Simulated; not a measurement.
# The band structure of InP

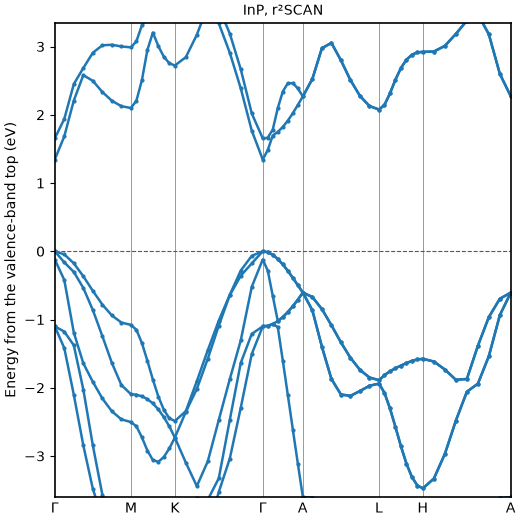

InP in the hexagonal space group P6₃mc; a = 4.111 Å and c = 6.755 Å. These bands were calculated with the r²SCAN functional (a plane-wave cutoff of 500 eV and 12 × 12 × 6 k-points). Dots are the computed points. Zero is the top of the valence band.

Both band edges lie at Γ on this path. The smallest gap on the path, 1.34 eV, is a vertical one to within 0.01 eV. Spin–orbit coupling is left out; with In in the crystal it would split and shift some of these bands, gaps included.

```
point  highest filled (eV)  lowest empty (eV)  difference (eV)
    Γ                 0.00               1.34             1.34
    M                −1.08               2.10             3.18
    K                −2.49               2.72             5.21
    A                −0.60               2.27             2.87
    L                −1.89               2.08             3.97
    H                −1.58               2.92             4.50
```

Wall times of the underlying runs (r2SCAN, InP, 4 atoms, k-mesh 12×12×6, cutoff 500 eV), all on 2 threads of AMD EPYC 7B13 (Zen 3), shared host:

| run | dense mesh | wall time |
| --- | --- | --- |
| SCF | – | 16 s |
| SCF, dense-mesh levels and bands, from a saved state | 18×18×8 | 45 s |
